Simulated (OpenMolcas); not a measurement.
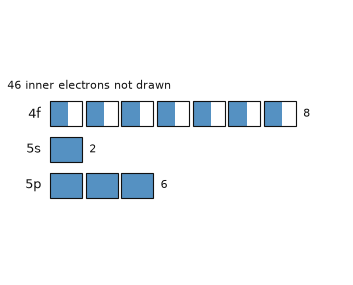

**Figure 1.** The outer shells of the leading configuration of the lowest level: a box for each of the 2l + 1 orbitals, shaded by the share of the shell that is filled, with the electron count at the right.

Gd²⁺: multiconfigurational calculation (part 1 of 2)

- system: Gd²⁺.
- method: state-averaged CASSCF, active space 8 electrons in the shell 4f, basis ANO-R2, X2C scalar Hamiltonian, spin-orbit coupling by RASSI with atomic mean-field integrals (OpenMolcas)

Input file:
```
&GATEWAY
Coord
1

Gd 0.0 0.0 0.0
Basis=ANO-R2
Group=XYZ
NoMove
AngMom=0.0 0.0 0.0
AMFI
&SEWARD
&RASSCF
FileOrb=start.orb
Symmetry=1
Spin=7
nActEl=8 0 0
Inactive=15 12
Ras2=0 7
CIRoot=7 7 1
SDav=7
CIMx=300
Iter=120 100
PrWF=0.3
OrbListing=Nothing
MaxOrb=0
Atom
>>> COPY $Project.JobIph JOB001
&RASSCF
FileOrb=start.orb
Symmetry=1
Spin=5
nActEl=8 0 0
Inactive=15 12
Ras2=0 7
CIRoot=140 140 1
SDav=140
CIMx=300
Iter=120 100
PrWF=0.3
OrbListing=Nothing
MaxOrb=0
Atom
>>> COPY $Project.JobIph JOB002
&RASSCF
FileOrb=start.orb
Symmetry=1
Spin=3
nActEl=8 0 0
Inactive=15 12
Ras2=0 7
CIRoot=272 272 1
SDav=588
CIMx=300
Iter=120 100
PrWF=0.3
OrbListing=Nothing
MaxOrb=0
Atom
CIOnly
>>> COPY $Project.JobIph JOB003
&RASSCF
FileOrb=start.orb
Symmetry=1
Spin=1
nActEl=8 0 0
Inactive=15 12
Ras2=0 7
CIRoot=272 272 1
SDav=490
CIMx=300
Iter=120 100
PrWF=0.3
OrbListing=Nothing
MaxOrb=0
Atom
CIOnly
>>> COPY $Project.JobIph JOB004
&RASSI
NrOfJobIphs=4 7 105 141 47
1 2 3 4 5 6 7
1 2 3 4 5 6 7 8 9 10 11 12 13 14 15 16 17 18 19 20 21 22 23 24 25 26 27
28 29 30 31 32 33 34 35 36 37 38 39 40 41 42 43 44 45 46 47 48 49 50 51
52 53 54 55 56 57 58 59 60 61 62 63 64 65 66 67 68 69 70 71 72 73 74 75
76 77 78 79 80 81 82 83 84 85 86 87 88 89 90 91 92 93 94 95 96 97 98 99
100 101 102 103 104 105
1 2 3 4 5 6 7 8 9 10 11 12 13 14 15 16 17 18 19 20 21 22 23 24 25 26 27
28 29 30 31 32 33 34 35 36 37 38 39 40 41 42 43 44 45 46 47 48 49 50 51
52 53 54 55 56 57 58 59 60 61 62 63 64 65 66 67 68 69 70 71 72 73 74 75
76 77 78 79 80 81 82 83 84 85 86 87 88 89 90 91 92 93 94 95 96 97 98 99
100 101 102 103 104 105 106 107 108 109 110 111 112 113 114 115 116 117
118 119 120 121 122 123 124 125 126 127 128 129 130 131 132 133 134 135
136 137 138 139 140 141
1 2 3 4 5 6 7 8 9 10 11 12 13 14 15 16 17 18 19 20 21 22 23 24 25 26 27
28 29 30 31 32 33 34 35 36 37 38 39 40 41 42 43 44 45 46 47
IphNames
JOB001
JOB002
JOB003
JOB004
EJob
SpinOrbit
DIPRint=1.0
SOCoupling=1000.0
Subsets=2
Property=9
'ANGMOM' 1 'ANGMOM' 2 'ANGMOM' 3 'MLTPL  1' 1 'MLTPL  1' 2 'MLTPL  1' 3
'AMFI' 1 'AMFI' 2 'AMFI' 3
SOProperty=3
'ANGMOM' 1 'ANGMOM' 2 'ANGMOM' 3
```

The file start.orb holds starting orbitals from an earlier step. A driver script formed the levels outside the program, from RASSI's spin-orbit matrix and the active-space energies, averaged over the components of each term or state.

Hardware: 1 CPU thread, shared host.

Log (extracts):
```
--- SEWARD ---
Basis set label: GD.ANO-R...8S6P5D3F1G.

      Electronic valence basis set:
      ------------------
      Associated Effective Charge  64.000000 au
      Associated Actual Charge     64.000000 au
      Nuclear Model: Finite nucleus - Gaussian distribution
        Gaussian exponent, Xi/bohr**(-2):  1.62159E+08

      Shell  nPrim  nBasis  Cartesian Spherical Contaminant
         s      25       8        X
         p      19       6        X
         d      14       5                 X
         f      10       3                 X
         g       5       1                 X
                  Relativistic X2C integrals
                  Atomic mean-field integrals
--- RASSCF ---
Wave function specifications:
      -----------------------------

      Number of closed shell electrons          54
      Number of electrons in active shells       8
      Max number of holes in RAS1 space          0
      Max nr of electrons in RAS3 space          0
      Number of inactive orbitals               27
      Number of active orbitals                  7
      Number of secondary orbitals              47
      Spin quantum number                      3.0
      State symmetry                             1
Orbital specifications:
      -----------------------

      Symmetry species                           1   2
                                                ag  au
      Frozen orbitals                            0   0
      Inactive orbitals                         15  12
      Active orbitals                            0   7
      RAS1 orbitals                              0   0
      RAS2 orbitals                              0   7
      RAS3 orbitals                              0   0
      Secondary orbitals                        27  20
      Deleted orbitals                           0   0
      Number of basis functions                 42  39
      Number of CSFs                             7
      Number of root(s) required                 7
      Iter CI   SX   CI       RASSCF       Energy    max ROT     max BLB   max BLB  Level Ln srch  Step   QN
          iter iter root      energy       change     param      element    value   shift minimum  type update
 Nr of preliminary CI iterations:   1
      Total energies have been shifted. Add               -11000.00 au
        1   1   10    0  -265.94244983    0.00E+00   1.47E-01*  15  18 1 -2.84E-01*  0.00   0.00    SX    NO
        2   1   10    0  -265.86786442    7.46E-02*  1.31E-01*  13  26 2  3.63E-01*  0.00   0.00    SX    NO
        3   1   10    0  -265.91873052   -5.09E-02*  1.34E-01*  15  18 1 -3.21E-01*  0.00   0.00    SX    NO
        4   1   10    0  -265.85184334    6.69E-02* -1.34E-01*  18  31 2  3.78E-01*  0.00   0.00    SX    NO
        5   1   10    0  -265.91192707   -6.01E-02*  7.65E-02   15  18 1 -3.28E-01*  0.00   0.52    SX   YES
        6   1    9    0  -266.09853007   -1.87E-01* -2.18E-02   13  26 2  7.00E-02*  0.00   0.83    QN   YES
        7   1    9    0  -266.10972809   -1.12E-02*  2.74E-03    9  18 1 -9.01E-03*  0.00   1.04    QN   YES
        8   1    8    0  -266.10992566   -1.98E-04*  4.61E-04    9  18 1  1.87E-03*  0.00   1.06    QN   YES
        9   1    7    0  -266.10993036   -4.70E-06*  3.34E-05    9  18 1  1.97E-04*  0.00   0.99    QN   YES
       10   1    6    0  -266.10993040   -3.17E-08*  3.22E-06    9  18 1  1.77E-05   0.00   1.01    QN   YES
       11   1    4    0  -266.10993040   -3.47E-10   3.12E-07    9  18 1 -1.83E-06   0.00   0.93    QN   YES
      Convergence after 11 iterations
       12   1    4    0  -266.10993040   -1.46E-11   3.12E-07    3  18 1  3.17E-07   0.00   0.93    QN   YES
      Natural orbitals and occupation numbers for root  1
      sym 2:   1.000000   1.000000   1.000000   1.000000   1.000000   2.000000   1.000000
      Natural orbitals and occupation numbers for root  2
      sym 2:   1.000000   2.000000   1.000000   1.000000   1.000000   1.000000   1.000000
      Natural orbitals and occupation numbers for root  3
      sym 2:   1.000000   1.000000   1.000000   2.000000   1.000000   1.000000   1.000000
::    RASSCF root number  1 Total energy: -11266.10993040
::    RASSCF root number  2 Total energy: -11266.10993040
::    RASSCF root number  3 Total energy: -11266.10993040
::    RASSCF root number  4 Total energy: -11266.10993040
::    RASSCF root number  5 Total energy: -11266.10993040
::    RASSCF root number  6 Total energy: -11266.10993040
::    RASSCF root number  7 Total energy: -11266.10993040
--- RASSCF ---
Wave function specifications:
      -----------------------------

      Number of closed shell electrons          54
      Number of electrons in active shells       8
      Max number of holes in RAS1 space          0
      Max nr of electrons in RAS3 space          0
      Number of inactive orbitals               27
      Number of active orbitals                  7
      Number of secondary orbitals              47
      Spin quantum number                      2.0
      State symmetry                             1
Orbital specifications:
      -----------------------

      Symmetry species                           1   2
                                                ag  au
      Frozen orbitals                            0   0
      Inactive orbitals                         15  12
      Active orbitals                            0   7
      RAS1 orbitals                              0   0
      RAS2 orbitals                              0   7
      RAS3 orbitals                              0   0
      Secondary orbitals                        27  20
      Deleted orbitals                           0   0
      Number of basis functions                 42  39
      Number of CSFs                           140
      Number of root(s) required               140
      Iter CI   SX   CI       RASSCF       Energy    max ROT     max BLB   max BLB  Level Ln srch  Step   QN
          iter iter root      energy       change     param      element    value   shift minimum  type update
 Nr of preliminary CI iterations:   1
      Total energies have been shifted. Add               -11000.00 au
        1   1    4    0  -265.89669305    0.00E+00   1.32E-02   16  29 2 -2.01E-02*  0.00   0.00    SX    NO
        2   1    9    0  -265.89669574   -2.69E-06*  1.27E-02   15  18 1  2.34E-02*  0.00   0.00    SX    NO
        3   1    9    0  -265.89569159    1.00E-03*  1.90E-02   16  29 2 -3.21E-02*  0.00   0.00    SX    NO
        4   1    9    0  -265.89333216    2.36E-03*  2.63E-02   16  29 2  4.73E-02*  0.00   0.00    SX    NO
        5   1   10    0  -265.88938205    3.95E-03*  2.31E-02   16  29 2 -6.40E-02*  0.00   0.42    SX   YES
        6   1    9    0  -265.89570486   -6.32E-03* -6.97E-03   16  29 2  3.21E-02*  0.00   0.67    QN   YES
        7   1    8    0  -265.89773453   -2.03E-03*  1.05E-03   16  29 2  3.13E-03*  0.00   1.11    QN   YES
        8   1    7    0  -265.89775634   -2.18E-05* -7.05E-05   10  20 2 -2.57E-04*  0.00   0.95    QN   YES
        9   1    6    0  -265.89775648   -1.36E-07*  9.81E-06    9  18 1  6.13E-05   0.00   0.96    QN   YES
       10   1    5    0  -265.89775648   -3.35E-09  -1.54E-06   16  29 2  3.84E-06   0.00   1.03    QN   YES
      Convergence after 10 iterations
       11   1    5    0  -265.89775648   -6.18E-11  -1.54E-06   15  16 1 -3.65E-07   0.00   1.03    QN   YES
      Natural orbitals and occupation numbers for root  1
      sym 2:   1.221835   1.071981   1.078089   1.220422   1.122817   1.179903   1.104952
      Natural orbitals and occupation numbers for root  2
      sym 2:   1.059418   1.209588   1.179903   1.132776   1.213456   1.144505   1.060353
      Natural orbitals and occupation numbers for root  3
      sym 2:   1.111978   1.179903   1.220514   1.072795   1.127437   1.068924   1.218448
::    RASSCF root number  1 Total energy: -11266.00485847
::    RASSCF root number  2 Total energy: -11266.00485847
::    RASSCF root number  3 Total energy: -11266.00485847
::    RASSCF root number  4 Total energy: -11266.00485847
::    RASSCF root number  5 Total energy: -11266.00485847
::    RASSCF root number  6 Total energy: -11265.98956487
::    RASSCF root number  7 Total energy: -11265.98956487
::    RASSCF root number  8 Total energy: -11265.98956487
::    RASSCF root number  9 Total energy: -11265.98956487
::    RASSCF root number 10 Total energy: -11265.98956487
::    RASSCF root number 11 Total energy: -11265.98956487
::    RASSCF root number 12 Total energy: -11265.98956487
::    RASSCF root number 13 Total energy: -11265.98956487
::    RASSCF root number 14 Total energy: -11265.98956487
::    RASSCF root number 15 Total energy: -11265.98956487
::    RASSCF root number 16 Total energy: -11265.98956487
::    RASSCF root number 17 Total energy: -11265.98956487
::    RASSCF root number 18 Total energy: -11265.98956487
::    RASSCF root number 19 Total energy: -11265.98956487
::    RASSCF root number 20 Total energy: -11265.98956487
::    RASSCF root number 21 Total energy: -11265.98956487
::    RASSCF root number 22 Total energy: -11265.98956487
::    RASSCF root number 23 Total energy: -11265.98418916
::    RASSCF root number 24 Total energy: -11265.98418916
::    RASSCF root number 25 Total energy: -11265.98418916
::    RASSCF root number 26 Total energy: -11265.98418916
::    RASSCF root number 27 Total energy: -11265.98418916
::    RASSCF root number 28 Total energy: -11265.98418916
::    RASSCF root number 29 Total energy: -11265.98418916
::    RASSCF root number 30 Total energy: -11265.98418916
--- RASSCF ---
Wave function specifications:
      -----------------------------

      Number of closed shell electrons          54
      Number of electrons in active shells       8
      Max number of holes in RAS1 space          0
      Max nr of electrons in RAS3 space          0
      Number of inactive orbitals               27
      Number of active orbitals                  7
      Number of secondary orbitals              47
      Spin quantum number                      1.0
      State symmetry                             1
Orbital specifications:
      -----------------------

      Symmetry species                           1   2
                                                ag  au
      Frozen orbitals                            0   0
      Inactive orbitals                         15  12
      Active orbitals                            0   7
      RAS1 orbitals                              0   0
      RAS2 orbitals                              0   7
      RAS3 orbitals                              0   0
      Secondary orbitals                        27  20
      Deleted orbitals                           0   0
      Number of basis functions                 42  39
      Number of CSFs                           588
      Number of root(s) required               272
      Iter CI   SX   CI       RASSCF       Energy    max ROT     max BLB   max BLB  Level Ln srch  Step   QN
          iter iter root      energy       change     param      element    value   shift minimum  type update
 Nr of preliminary CI iterations:   1
        1   1    0    0-11265.86999992    0.00E+00   0.00E+00   15  28 2 -2.84E-03*  0.00   0.00    SX    NO
      Natural orbitals and occupation numbers for root  1
      sym 2:   1.147759   1.136730   1.146533   1.142857   1.142857   1.136730   1.146533
      Natural orbitals and occupation numbers for root  2
      sym 2:   1.136730   1.136730   1.147759   1.146533   1.142857   1.146533   1.142857
      Natural orbitals and occupation numbers for root  3
      sym 2:   1.147759   1.146533   1.136730   1.142857   1.146533   1.142857   1.136730
::    RASSCF root number  1 Total energy: -11265.91688468
::    RASSCF root number  2 Total energy: -11265.91688468
::    RASSCF root number  3 Total energy: -11265.91688468
::    RASSCF root number  4 Total energy: -11265.91132922
::    RASSCF root number  5 Total energy: -11265.91132922
::    RASSCF root number  6 Total energy: -11265.91132922
::    RASSCF root number  7 Total energy: -11265.91132922
::    RASSCF root number  8 Total energy: -11265.91132922
::    RASSCF root number  9 Total energy: -11265.91132922
::    RASSCF root number 10 Total energy: -11265.91132922
::    RASSCF root number 11 Total energy: -11265.91132922
::    RASSCF root number 12 Total energy: -11265.91132922
::    RASSCF root number 13 Total energy: -11265.91132922
::    RASSCF root number 14 Total energy: -11265.91132922
::    RASSCF root number 15 Total energy: -11265.91132922
::    RASSCF root number 16 Total energy: -11265.91132922
::    RASSCF root number 17 Total energy: -11265.91132922
::    RASSCF root number 18 Total energy: -11265.91132922
::    RASSCF root number 19 Total energy: -11265.91132922
::    RASSCF root number 20 Total energy: -11265.91132922
::    RASSCF root number 21 Total energy: -11265.91132922
::    RASSCF root number 22 Total energy: -11265.91132922
::    RASSCF root number 23 Total energy: -11265.91132922
::    RASSCF root number 24 Total energy: -11265.91132922
::    RASSCF root number 25 Total energy: -11265.91132922
::    RASSCF root number 26 Total energy: -11265.91132922
::    RASSCF root number 27 Total energy: -11265.90729015
::    RASSCF root number 28 Total energy: -11265.90729015
::    RASSCF root number 29 Total energy: -11265.90729015
::    RASSCF root number 30 Total energy: -11265.90729015
--- RASSCF ---
Wave function specifications:
      -----------------------------

      Number of closed shell electrons          54
      Number of electrons in active shells       8
      Max number of holes in RAS1 space          0
      Max nr of electrons in RAS3 space          0
      Number of inactive orbitals               27
      Number of active orbitals                  7
      Number of secondary orbitals              47
      Spin quantum number                      0.0
      State symmetry                             1
Orbital specifications:
      -----------------------

      Symmetry species                           1   2
                                                ag  au
      Frozen orbitals                            0   0
      Inactive orbitals                         15  12
      Active orbitals                            0   7
      RAS1 orbitals                              0   0
      RAS2 orbitals                              0   7
      RAS3 orbitals                              0   0
      Secondary orbitals                        27  20
      Deleted orbitals                           0   0
      Number of basis functions                 42  39
      Number of CSFs                           490
      Number of root(s) required               272
      Iter CI   SX   CI       RASSCF       Energy    max ROT     max BLB   max BLB  Level Ln srch  Step   QN
          iter iter root      energy       change     param      element    value   shift minimum  type update
 Nr of preliminary CI iterations:   1
        1   1    0    0-11265.80388080    0.00E+00   0.00E+00   15  28 2 -8.62E-03*  0.00   0.00    SX    NO
      Natural orbitals and occupation numbers for root  1
      sym 2:   1.142857   1.142857   1.142857   1.142857   1.142857   1.142857   1.142857
      Natural orbitals and occupation numbers for root  2
      sym 2:   0.932997   1.434748   1.038698   1.279721   0.874408   1.321418   1.118011
      Natural orbitals and occupation numbers for root  3
      sym 2:   0.883019   1.012316   0.973627   1.222877   1.053388   1.539194   1.315580
::    RASSCF root number  1 Total energy: -11265.87710565
::    RASSCF root number  2 Total energy: -11265.87269261
::    RASSCF root number  3 Total energy: -11265.87269261
::    RASSCF root number  4 Total energy: -11265.87269261
::    RASSCF root number  5 Total energy: -11265.87269261
::    RASSCF root number  6 Total energy: -11265.87269261
::    RASSCF root number  7 Total energy: -11265.87269261
::    RASSCF root number  8 Total energy: -11265.87269261
::    RASSCF root number  9 Total energy: -11265.87269261
::    RASSCF root number 10 Total energy: -11265.87269261
::    RASSCF root number 11 Total energy: -11265.87269261
::    RASSCF root number 12 Total energy: -11265.87269261
::    RASSCF root number 13 Total energy: -11265.87269261
::    RASSCF root number 14 Total energy: -11265.87269261
::    RASSCF root number 15 Total energy: -11265.87269261
::    RASSCF root number 16 Total energy: -11265.87269261
::    RASSCF root number 17 Total energy: -11265.87269261
::    RASSCF root number 18 Total energy: -11265.87269261
::    RASSCF root number 19 Total energy: -11265.87269261
::    RASSCF root number 20 Total energy: -11265.87269261
::    RASSCF root number 21 Total energy: -11265.87269261
::    RASSCF root number 22 Total energy: -11265.87269261
::    RASSCF root number 23 Total energy: -11265.87269261
::    RASSCF root number 24 Total energy: -11265.87269261
::    RASSCF root number 25 Total energy: -11265.87269261
::    RASSCF root number 26 Total energy: -11265.87269261
::    RASSCF root number 27 Total energy: -11265.86709125
::    RASSCF root number 28 Total energy: -11265.86709125
::    RASSCF root number 29 Total energy: -11265.86709125
::    RASSCF root number 30 Total energy: -11265.86709125
```

(Continued in part 2.) Outcome of the run: converged.

Timing: the OpenMolcas run behind this needed 4.6 min on one thread (processor not recorded).
